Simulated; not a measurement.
# Dielectric function of WS₂

Tungstenite (WS₂), space group P6₃/mmc (No. 194), with a = 3.180 Å and c = 12.500 Å. The response was computed with LDA, from independent transitions between the bands, on a mesh of 9 × 9 × 2 k-points, with Gaussian lines of 0.17 eV full width.

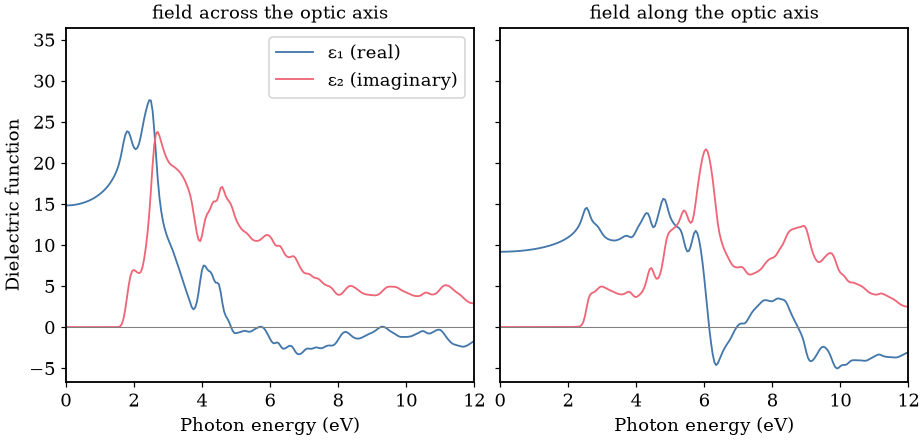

With the ions held still, the dielectric constant at zero frequency is 14.80 with the field across the optic axis; its root, 3.85, is the refractive index between the lattice vibrations and the gap. ε₂ is largest at 2.7 eV, where it reaches 23.8, with a further clear peak at 4.6 eV. ε₁ first turns negative at 4.9 eV. With the field along the optic axis, ε₁ starts from 9.16 (an index of 3.03). ε₂ is largest at 6.0 eV, where it reaches 21.7, with further clear peaks at 4.4, 5.4 and 8.9 eV. ε₁ first turns negative at 6.1 eV. The smallest vertical gap on the mesh is 1.72 eV.

Weak waves in the curves can still stem from the k-mesh. Local fields are left out. The smallest gap of all, 1.11 eV on the mesh, is indirect; the weak absorption that sets in there needs phonons and is missing here. Two errors of the gap work against each other: LDA as a rule makes it too small, and leaving out spin–orbit coupling, which is sizeable for W, as a rule makes it too large.

Measured cost: 46 s on 4 threads of Arm Neoverse V2, shared host (SCF and optical response, LDA, WS2, 6 atoms, k-mesh 8×8×2, cutoff 420 eV, dense mesh 9×9×2).
